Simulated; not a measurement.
## Single-point calculation, with input and output: GeI$_{4}$

System: GeI$_{4}$.
Method: RKS PBE-D4/def2-TZVP.

The geometry comes from this level: PBE-D4/def2-SVP. Figures and captions count atoms from 1; the log counts them from 0 in places.

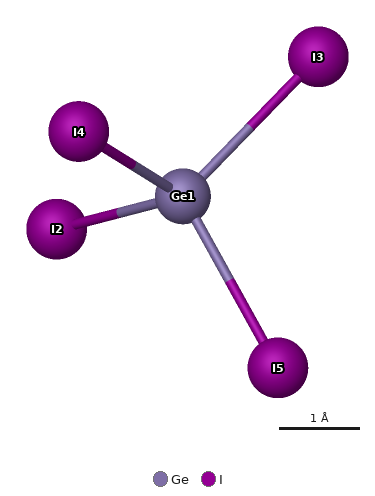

**Figure 1.** The input geometry (ball-and-stick view, seen at a tilt; atoms are numbered from 1 in the order of the input). Sticks mark near contacts.

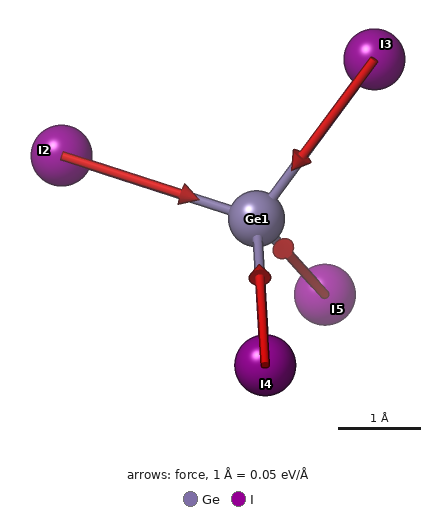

**Figure 2.** Forces on the atoms as red arrows (ball-and-stick view, seen at a tilt; atoms are numbered from 1 in the order of the input). The largest act on all 4 I atoms (0.09 eV/Å). The geometry is not a stationary point of this energy.

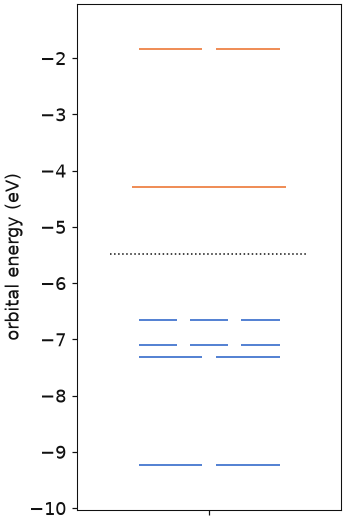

**Figure 3.** Orbital energies near the frontier; the dotted line parts filled from empty levels, and levels within 0.02 eV of each other stand side by side. Highest filled −6.66 eV, lowest empty −4.30 eV, 2.36 eV apart.

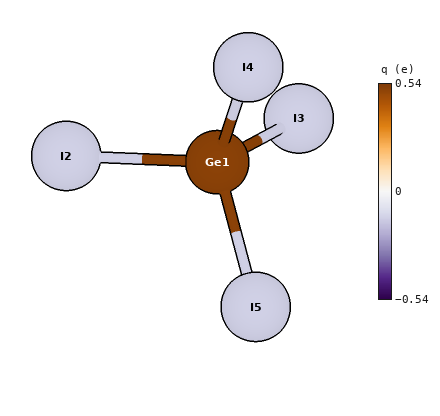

**Figure 4.** Mulliken charges, as the colour of each atom (ball-and-stick view, seen at a tilt; atoms are numbered from 1 in the order of the input; Mulliken charges depend strongly on the basis). By element: Ge +0.51 and I −0.13 e.

These pictures come from the run below.

### Input
```yaml
crystal:
  periodic: [false, false, false]
  atoms:
    - {symbol: Ge, position_ang: [-0.000088, -0.000025, 0.000050]}
    - {symbol: I, position_ang: [-0.739544, -1.102783, 2.162961]}
    - {symbol: I, position_ang: [-0.535690, 2.479138, 0.087845]}
    - {symbol: I, position_ang: [2.500315, -0.314953, -0.298058]}
    - {symbol: I, position_ang: [-1.224993, -1.061377, -1.952797]}
basis:
  gaussian: {orbitals: def2-TZVP, initial_orbitals: start.molden}
hamiltonian: {xc: pbe, dispersion: d4}
scf: {omitted_lower_state_checks: [starts]}
output: {forces: true, orbitals: {seedname: orbitals}}
```

Run as:
```bash
dft run in.yaml --threads 4 --pin off --events-out ev --progress --plain --max-ram 4787MiB
```

### Log
```
Functional definition: PBE
  name "PBE"
  cite "Perdew, Burke & Ernzerhof, Phys. Rev. Lett. 77, 3865 (1996) doi:10.1103/PhysRevLett.77.3865"
  parent pbe
  parameter kappa = 0.804
  parameter beta = 0.06672455060314922
  exchange = pbe_x(kappa = kappa, mu = beta*pi^2/3)
  correlation = pbe_c(beta = beta)
these checks for a lower state are left out or cut short: starts
1826 factors; their error is unknown
mean field evaluation 1: about -88917.1878 eV, gradient 1.1e1 eV
mean field evaluation 2: about -88917.3284 eV, gradient 1.9e-1 eV
mean field evaluation 4: about -88917.2906 eV, gradient 3.6e-4 eV
mean field -88917.29058466 eV, -3267.6501586819 hartree, gradient 1.2e-5 eV, S^2 0.000000; 0 other end points of the search recorded, 0 dependent functions left out
the calculation of the forces begins
reference -88917.29062411 eV, -3267.6501601316 hartree; 66, 66 occupied and 182, 182 virtual orbitals, 1826 factors
Total energy: -88917.68535334 eV, -3267.6646661634 hartree
Atom 0 at    -0.000088    -0.000025     0.000050 Å, force    -0.000624     0.000299     0.000630 eV/Å
Atom 1 at    -0.739544    -1.102783     2.162961 Å, force     0.025980     0.039267    -0.076794 eV/Å
Atom 2 at    -0.535690     2.479138     0.087845 Å, force     0.018650    -0.087525    -0.002837 eV/Å
Atom 3 at     2.500315    -0.314953    -0.298058 Å, force    -0.086709     0.010864     0.010402 eV/Å
Atom 4 at    -1.224993    -1.061377    -1.952797 Å, force     0.042703     0.037094     0.068599 eV/Å
Dipole moment:     0.000041    -0.000039    -0.000052 e Å
Checks for a lower state left out: starts
```

### Key numbers

- outcome: converged
- total energy: −88917.6854 eV
- mean-field energy: −88917.2906 eV
- dispersion energy: −0.3947 eV
- SCF solution under orbital rotations: stable
- HOMO: −6.66 eV
- LUMO: −4.30 eV
- largest force (length of the vector): 0.090 eV/Å
- dipole moment: 0.00 D
- hardware: 4 threads of Arm Neoverse V1, 23 GiB of memory available, shared host
- wall time: 4.3 s (CPU time 16 s)
- peak memory: 0.46 GiB
